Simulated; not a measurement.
## WO3 (P4/ncc): how G0W0 depends on its starting point

How much of the starting functional survives in the G0W0 gap of WO3 (P4/ncc)?

Program: an electronic-structure code. Level of theory: G0W0 on several functionals, plane waves, PAW. Results are calculated unless marked as measured.

## 1. The starting structure

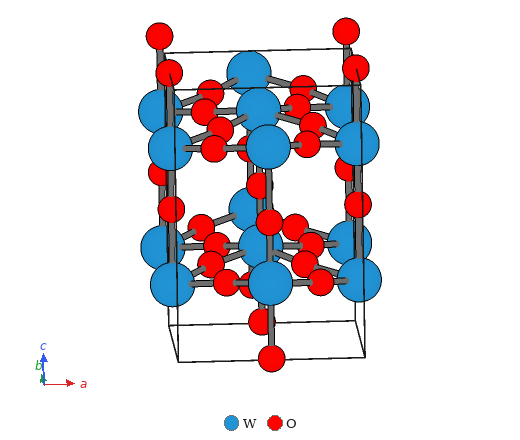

Start, viewed slightly off an axis; tungsten blue, oxygen red. 1×2×1 cells are drawn. Some periodic images of atoms are drawn too.

Geometry: measured cell, ions relaxed with PBEsol. The runs that relaxed it are not among those shown. Spin-orbit coupling is left out unless a step names it. The default PAW set here is soft_2. Its files were made with PBE.

## 2. G0W0 on LDA

G0W0 replaces the xc potential by the self-energy, built once from these orbitals. Only a window of levels is corrected, while the sums run over the empty bands that the input names.

This step: G0W0 on LDA, plane waves, PAW.

Contents of input.yaml:

```yaml
crystal:
  lattice:
    - [5.2885, 0.0, 0.0]
    - [0.0, 5.2885, 0.0]
    - [0.0, 0.0, 7.8626]
  atoms:
    - { symbol: W, position: [0.5, 0.0, 0.282010895] }
    - { symbol: W, position: [0.0, 0.5, 0.217989105] }
    - { symbol: W, position: [0.0, 0.5, 0.717989105] }
    - { symbol: W, position: [0.5, 0.0, 0.782010895] }
    - { symbol: O, position: [0.2211397811, 0.7788602189, 0.25] }
    - { symbol: O, position: [0.7211397811, 0.7211397811, 0.25] }
    - { symbol: O, position: [0.7788602189, 0.2211397811, 0.25] }
    - { symbol: O, position: [0.2788602189, 0.2788602189, 0.25] }
    - { symbol: O, position: [0.2788602189, 0.7211397811, 0.75] }
    - { symbol: O, position: [0.7788602189, 0.7788602189, 0.75] }
    - { symbol: O, position: [0.7211397811, 0.2788602189, 0.75] }
    - { symbol: O, position: [0.2211397811, 0.2211397811, 0.75] }
    - { symbol: O, position: [0.5, 0.0, 0.0052932372] }
    - { symbol: O, position: [0.0, 0.5, 0.4947067628] }
    - { symbol: O, position: [0.0, 0.5, 0.9947067628] }
    - { symbol: O, position: [0.5, 0.0, 0.5052932372] }
kpoints:
  mp_grid: { grid: [4, 4, 2] }
hamiltonian:
  xc: lda
scf:
  occupations: { method: fixed }
gw:
  n_empty_bands: 1010
  ecut_chi: 160.0
  qp_bands: [v4, c4]
  qp_kpoints: band_edges
  screening: { model: contour_deformation }
```

The run is started by

```console
$ dft run input.yaml --threads 3 --pin off --max-ram 92160MiB --backend cuda --events-out ev --progress --plain --runs-dir out --devices 1 --max-vram 13GiB  # rebuilt from the run's record
```

Numbers of over 12 decimals in the logs are rounded to 6 here.

What it wrote:

```text
GPUs: using 1 of 1 available (devices: 1).
Engine: dft, x86_64-unknown-linux-gnu
Pseudopotentials: kind: paw
Pseudopotential: W, paw, valence charge 14, recommended cutoff 420 eV (normal), W.paw
Pseudopotential: O, paw, valence charge 6, recommended cutoff 420 eV (normal), O.paw
Functional definition: SPW92
  exchange = slater_x
  correlation = pw_c
device memory: the entry about to start is reckoned to put 4.3 GiB on a device that reports 41.4 GiB free (of which the cap on the GPU budget leaves the run 13.0 GiB)
GPU FFT provider: cuFFT
GPU libraries: cuBLAS 13.8.2, cuFFT 12.4.0, cuSOLVER 12.3.4
Crystal: 16 atoms, lattice volume = 219.903 Å³
Basis set: ecut = 420 eV, 4291 PW (Γ)
Bands: 80, of which v1, the nominal top of the filled ones, is band 64 counted from 1 (63 counted from 0)
Symmetry: 16 space group operations
Space group: P4/ncc (ITA 130), of the structure as read, at distance tolerance 6.0e-5 Å
k-points: 12 of 32
Non-local potential: W, projectors of the file, l = 0: 3, l = 1: 2, l = 2: 2, l = 3: 1
Non-local potential: O, projectors of the file, l = 0: 2, l = 1: 2, l = 2: 1
PAW form: soft (Blöchl's): semilocal exchange-correlation on the pseudo side does not see the compensation charge
PAW frozen core: W, regenerated for the run's functional, and the local potential with it (the file was generated under x = pbe(κ = 0.804, μ = 0.219515), c = pbe(β = 0.066725))
PAW frozen core: O, regenerated for the run's functional, and the local potential with it (the file was generated under x = pbe(κ = 0.804, μ = 0.219515), c = pbe(β = 0.066725))
PAW one-centre angular grid: W, 590 points (default); XC on 64 Gauss nodes
PAW one-centre angular grid: O, 110 points (default); XC on 64 Gauss nodes
Initial density: superposition of atomic densities (neutral atoms: chi_scale 0, normalization atom), corrected by the library's trained network
Initial wavefunctions: pseudopotential atomic-orbital guess
GPU buffer pool allocated for 69984 grid points (all kernels)
GPU transforms: local potential and band sums: pruned to the plane-wave sphere, on 36×36×54
Functional: x = slater, c = lda
SCF iter   1: F=—  HF=-47187.021448 eV  |F-HF|=—  |Δ(HF+E_count)|=         —  Δρ=1.97e-2  dr2=8.37e-1  ethr=1.77e-3  ⟨swp⟩=4.8  Hψ=3304  notcnv=0  defer=156
preconditioner: auto → Resta (q_TF=auto, 2.493 Å⁻¹)  ε∞=5.9  [insulator: Δε(μ)=0.489 eV  Ē_g=11.136 eV  n_scr=50 (ndim 8)  ℏωp=24.5 eV  f_vac=0.187  ε∞_Penn≈5.9]
SCF iter   2: F=—  HF=-47186.865552 eV  |F-HF|=—  |Δ(HF+E_count)|=   1.56e-1  Δρ=7.67e-3  dr2=9.99e-2  ethr=6.54e-4  ⟨swp⟩=2.0  Hψ=1573  notcnv=0  defer=157
SCF iter   3: F=—  HF=-47186.845036 eV  |F-HF|=—  |Δ(HF+E_count)|=   2.05e-2  Δρ=2.32e-3  dr2=7.59e-3  ethr=7.80e-5  ⟨swp⟩=2.0  Hψ=1308  notcnv=0  defer=162
SCF iter   4: F=—  HF=-47186.843378 eV  |F-HF|=—  |Δ(HF+E_count)|=   1.66e-3  Δρ=1.10e-3  dr2=2.48e-3  ethr=5.93e-6  ⟨swp⟩=2.2  Hψ=1437  notcnv=0  defer=164
SCF iter   5: F=—  HF=-47186.842933 eV  |F-HF|=—  |Δ(HF+E_count)|=   4.45e-4  Δρ=2.39e-4  dr2=1.55e-4  ethr=1.94e-6  ⟨swp⟩=2.0  Hψ=1326  notcnv=0  defer=153
SCF iter   6: F=—  HF=-47186.842987 eV  |F-HF|=—  |Δ(HF+E_count)|=   5.43e-5  Δρ=9.16e-5  dr2=3.34e-5  ethr=1.21e-7  ⟨swp⟩=2.5  Hψ=1566  notcnv=0  defer=121
SCF iter   7: F=—  HF=-47186.842993 eV  |F-HF|=—  |Δ(HF+E_count)|=   5.37e-6  Δρ=3.15e-5  dr2=3.44e-6  ethr=2.61e-8  ⟨swp⟩=2.0  Hψ=1032  notcnv=0  defer=121
SCF iter   8: F=-47186.842996 eV  HF=-47186.842995 eV  |F-HF|=1.03e-7  |Δ(HF+E_count)|=   2.58e-6  Δρ=6.14e-6  dr2=9.34e-8  ethr=7.81e-11  ⟨swp⟩=10.2  Hψ=4059  notcnv=0
SCF 1 converged in 8 iterations: F = -47186.842996 eV  dr2 = 9.34e-8
  greatest PAW one-centre occupation: 1.000 electrons in one spin orbital (limit 2), on the W atom at site 2 (counted from 0), in its partial waves of l = 0
device memory: the entry about to start is reckoned to put 5.3 GiB (of the 5.4 GiB reckoned in all, the device holds 0.1 GiB already) on a device that reports 38.4 GiB free (of which the cap on the GPU budget leaves the run 12.9 GiB)
NSCF: frozen V_eff on 12 k-points
the band table was solved once the SCF had ended and its energy, with any forces and stress, was formed, with the checks that follow a solve (3607 applications of the Hamiltonian). They found nothing against the state; the energy, forces and stress were not computed again (output.eigenvalues in the input reference)
device memory: the entry about to start is reckoned to put 9.1 GiB on a device that reports 38.4 GiB free (of which the cap on the GPU budget leaves the run 13.0 GiB)
NSCF: frozen V_eff on 12 k-points
G₀W₀ screening: q 1/12
[... further progress lines ...]
SCF converged after 8 iterations
Free energy (F): -47186.842996 eV
Harris-Foulkes:  -47186.842995 eV  (|F-HF|=1.03e-7)
Internal energy: -47186.842996 eV  (E = F + TS)
E sigma→0 (E₀):  -47186.842996 eV
Fermi energy:    5.673233 eV
--- Per-component energies (eV) ---
  E_band       = -1430.964175
  E_kinetic    = 3864.780418
  E_local      = -10797.459101  (includes V_loc(G=0)·N_el)
  E_nonlocal   = 612.492743
  E_hartree    = 3948.479456
  E_xc         = -1913.094638
  E_vxc        = -2051.846903  (∫ρ·V_xc dr)
  E_paw        = -34999.673457  (= ΣΔE_a)
  E_vpaw       = -955.916804  (= ΣTr[D̂ρ^β])
  E_aug_tail   = 0.030032  (compensation charges beyond the density's cutoff)
  E_ewald      = -7904.694119
  E_core_change = 2.295670  (= ΣΔE_core)
  E_smearing   = -0.000000  (= −TS)
  E_closure    = -0.000000  (closes the sum)
  Σ components = -47186.842996   (vs F -47186.842996, Δ=0.00e0)
--- Band table (eV; the first three rows and the last of 12) ---
  k-point 0: bands = [... 60 lower, 5.5561, 5.5561, 5.6722, 5.6727, 6.4630, 6.4699, 7.3436, 7.3436, ... 12 higher]
  k-point 1: bands = [... 60 lower, 4.9592, 4.9592, 5.6732, 5.6732, 6.4666, 6.4666, 8.5680, 8.5680, ... 12 higher]
  k-point 2: bands = [... 60 lower, 5.4198, 5.4860, 5.4914, 5.5053, 7.5994, 7.6407, 7.8550, 8.0274, ... 12 higher]
  k-point 11: bands = [... 60 lower, 4.9356, 4.9356, 4.9356, 4.9356, 8.6437, 8.6437, 8.6437, 8.6437, ... 12 higher]
--- G₀W₀: contour deformation, 8 samples at zero and on the imaginary axis and 1 off it, 32 q-points, 1010 empty bands' worth ---
  eigenvalues of the whole cell's RPA ε∞ on this k-mesh (on a slab, of 1 + 4πα/V) = 5.0397, 9.4310, 9.4310; static W/v taken at q = 0 is 0.134702
  bands read: the sum over 1074 bands ends inside a degenerate multiplet in 2 slots, whose members it reads at an even weight; the widest, k=5: bands 1073 to 1076 (counted from 1) at 2/4 each
  gw.qp_kpoints: band_edges: 11 of 12 stored k-points solved, in 1 pass; an edge of the gap read off the rows below is read off those points alone
    valence top: of the k-points left out ik 9 came nearest to being solved in a further pass, in band 64 (counted from 1, as in the quasiparticle table): it holds the edge there only if its correction is more favourable than any solved in that band by at least 0.740 eV; those differ by 0.094 eV
    conduction bottom: of the k-points left out ik 9 came nearest to being solved in a further pass, in band 66 (counted from 1, as in the quasiparticle table): it holds the edge there only if its correction is more favourable than any solved in that band by at least 2.428 eV; those differ by 0.154 eV
  `?` marks the rows in doubt; gw_qp.tsv's column doubts and the gw_qp event give each row's grounds
    ik  band        ε_KS         Σx   Σc(E_QP)       V_xc       Z   E_QP_lin       E_QP  E_QP is
     0    61      5.5561   -26.0537     4.3896   -21.4278  0.6956     5.3182     5.3198  root
     0    62      5.5561   -26.0537     4.3896   -21.4278  0.6956     5.3182     5.3198  root
     0    63      5.6722   -26.1351     4.5584   -21.3846  0.6913     5.4791     5.4801  root
     0    64      5.6727   -26.1527     4.5617   -21.3995  0.6910     5.4801     5.4811  root
     0    65      6.4630   -15.5949    -4.2439   -20.6099  0.7699     7.2532     7.2341  root
     0    66      6.4699   -15.5384    -4.2660   -20.5764  0.7701     7.2613     7.2420  root
     0    67      7.3436   -15.7668    -4.0361   -20.6750  0.7587     8.2343     8.2157  root
     0    68      7.3436   -15.7668    -4.0361   -20.6750  0.7587     8.2343     8.2157  root
     1    61      4.9592   -25.5175     4.5181   -20.7321  0.6878     4.6894     4.6918  root
     1    62      4.9592   -25.5175     4.5181   -20.7321  0.6878     4.6894     4.6918  root
     1    63      5.6732   -26.1508     4.5642   -21.3949  0.6911     5.4805     5.4815  root
     1    64      5.6732   -26.1508     4.5642   -21.3949  0.6911     5.4805     5.4815  root
     1    65      6.4666   -15.5676    -4.2555   -20.5947  0.7700     7.2574     7.2383  root
     1    66      6.4666   -15.5676    -4.2555   -20.5947  0.7700     7.2574     7.2383  root
     1    67      8.5680   -16.6129    -4.2814   -21.8060  0.7389     9.5044     9.4797  root
     1    68      8.5680   -16.6129    -4.2814   -21.8060  0.7389     9.5044     9.4797  root
     2    61      5.4198   -26.0190     4.4877   -21.2779  0.6935     5.1645     5.1664  root
     2    62      5.4860   -25.9904     4.5641   -21.2243  0.6897     5.2827     5.2839  root
     2    63      5.4914   -26.0161     4.5450   -21.2663  0.6902     5.2854     5.2866  root
     2    64      5.5053   -26.1047     4.4553   -21.4043  0.6945     5.2585     5.2602  root
     2    65      7.5994   -16.5351    -3.9864   -21.2942  0.7476     8.3929     8.3721  root
     2    66      7.6407   -16.5659    -3.9947   -21.3269  0.7466     8.4269     8.4070  root
     2    67      7.8550   -16.1080    -4.0949   -21.0790  0.7514     8.7513     8.7311  root
     2    68      8.0274   -16.3247    -4.0375   -21.2242  0.7464     8.9096     8.8894  root
[...]
6    66      8.4072   -17.0094    -4.1689   -21.9742  0.7304     9.2262     9.2031  root ?
     6    67      8.4336   -17.0726    -4.1696   -22.0362  0.7295     9.2516     9.2276  root ?
[...]
11    61      4.9356   -25.6159     4.5811   -20.7493  0.6885     4.6472     4.6500  root
    11    62      4.9356   -25.6159     4.5811   -20.7493  0.6885     4.6472     4.6500  root
    11    63      4.9356   -25.6159     4.5811   -20.7493  0.6885     4.6472     4.6500  root
    11    64      4.9356   -25.6159     4.5811   -20.7493  0.6885     4.6472     4.6500  root
    11    65      8.6437   -16.6395    -4.3412   -21.9011  0.7371     9.5895     9.5641  root
    11    66      8.6437   -16.6395    -4.3412   -21.9011  0.7371     9.5895     9.5641  root
    11    67      8.6437   -16.6395    -4.3412   -21.9011  0.7371     9.5895     9.5641  root
    11    68      8.6437   -16.6395    -4.3412   -21.9011  0.7371     9.5895     9.5641  root
```

Wall time 1.7 min (1 × NVIDIA H100 80GB HBM3 (shared by 6 runs) with 3 threads of AMD EPYC 7R13 (Zen 3), shared host); peak memory 4.3 GiB.

The column dr2 measures how far the density is from self-consistency, as an energy; F and HF (Harris–Foulkes) agree once it is small.

Numbers from this step:

- bands summed: 1074
- RPA ε∞ on this mesh (eigenvalues): 5.040, 9.431, 9.431
- plane waves in the screening matrix: 1025
- q-points in the mesh: 32
- G0W0 gap on the mesh: 1.753 eV
- k of the valence top: 0, 0, -0.5
- k of the conduction bottom: 0, 0, 0
- starting gap on the mesh: 0.7898 eV
- Z at the valence top: 0.6911
- Z at the conduction bottom: 0.7699
- least direct G0W0 gap on the computed points: 1.753 eV

The gap on the mesh goes from 0.79 eV to 1.75 eV, a correction of +0.96 eV. Between the two edge states, bare exchange in place of the xc potential would open the gap by 9.77 eV, and correlation takes back 8.81 eV.

(Part 1 of 2 ends here.)

[Paths, hosts, dates, memory and timing lines, banners, echoed tables and standing remarks are left out of the program output.]

[Logs are printed without paths, hosts, clocks, repeated set-up lines and the standing remarks that a program may print on its own settings, such as how far it seeks lower states.]

[Runs of the session that timed out or met a known fault of the program may be left out.]

[Cells called generated may have been cut or substituted from an entry of the Crystallography Open Database or the Materials Project.]

[Hosts, paths, dates, database ids (printed as entryN), source tags and the programs' standing remarks are cut or masked in the printed files.]
